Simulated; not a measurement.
**InP (F-43m): birefringence under uniaxial strain**

Cubic InP (F-43m) is strained along the cube axis z = [001] with x and y held fixed, and the static electronic response is computed along x and z.

It takes space group F-43m (No. 216, cubic). The conventional cell has a = 5.861 Å, b = 5.861 Å, c = 5.861 Å, α = 90.00°, β = 90.00°, γ = 90.00°. In on site a has 4 P at 2.54 Å as nearest neighbours. P on site c is surrounded by 4 In at 2.54 Å.

Method: PBE, independent particles, k-mesh 8×8×8 with interpolation inside its cells, Gaussian parameter 0.1 eV.

Launch of the response step: `dft run input.yaml --threads 4 --pin off --max-ram 8192MiB --backend cpu --events-out ev --progress --plain --runs-dir out`. The series took 2.1 min in all, on 4 threads of Intel(R) Xeon(R) Processor @ 2.50GHz (Skylake/Cascade Lake), with other jobs on the host.

```
strain along z (%)  ε∞ along x  ε∞ along z  ε_z − ε_x
              -2.0           ?           ?          ?
              -1.0     11.2749     11.2193    -0.0556
              +0.0     11.3952     11.3952    +0.0000
              +1.0     11.5422     11.5842    +0.0420
              +2.0     11.7214     11.7868    +0.0654
              +3.0     11.9412     12.0043    +0.0631
```

To first order the splitting is linear in the strain, ε_z − ε_x = −ε² (p₁₁ − p₁₂) · strain.

Working, on the rows shown:

| x = strain | y = ε_z − ε_x |
| --- | --- |
| -0.01 | -0.0556 |
| 0 | 0 |
| 0.01 | 0.042 |
| 0.02 | 0.0654 |
| 0.03 | 0.0631 |

Means: x̄ = 0.01, ȳ = 0.02298. Σ(x − x̄)(y − ȳ) = 0.003028, Σ(x − x̄)² = 0.001. Slope = 0.003028 / 0.001 = 3.028; intercept = ȳ − slope · x̄ = -0.0073. The line misses the rows shown by at most 0.02.

Problem. Fill in the last column of the withheld row.

Solution. At x = -0.02 the line gives y = -0.06786. The run gave -0.1215, so the extrapolation is off by 0.054, 29 % of the range in the table. The law describes these rows poorly: it misses even the rows shown by over a tenth of the range.

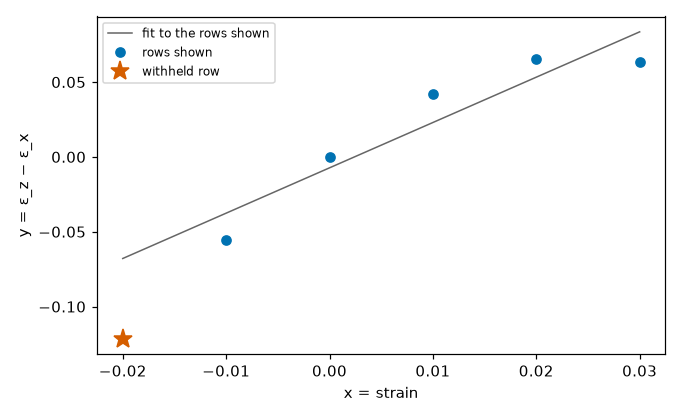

Between the rows on either side of x = 0 the slope is (0.042 − -0.0556) / (0.01 − (-0.01)) = 4.88. So p₁₁ − p₁₂ = −4.88 / 11.40² = -0.038, and 1 % of strain gives n_z − n_x = +0.0072. These are long-wavelength values at fixed fractional positions; over small gaps they hang strongly on the gap. The cell comes from an older database entry, whose edges can be off by a per cent or so. Excitons are left out and so are local fields; PBE gaps are as a rule too small. Spin-orbit coupling is left out.

[Logs are printed without paths, hosts, clocks, repeated set-up lines and the standing remarks that a program may print on its own settings, such as how far it seeks lower states.]
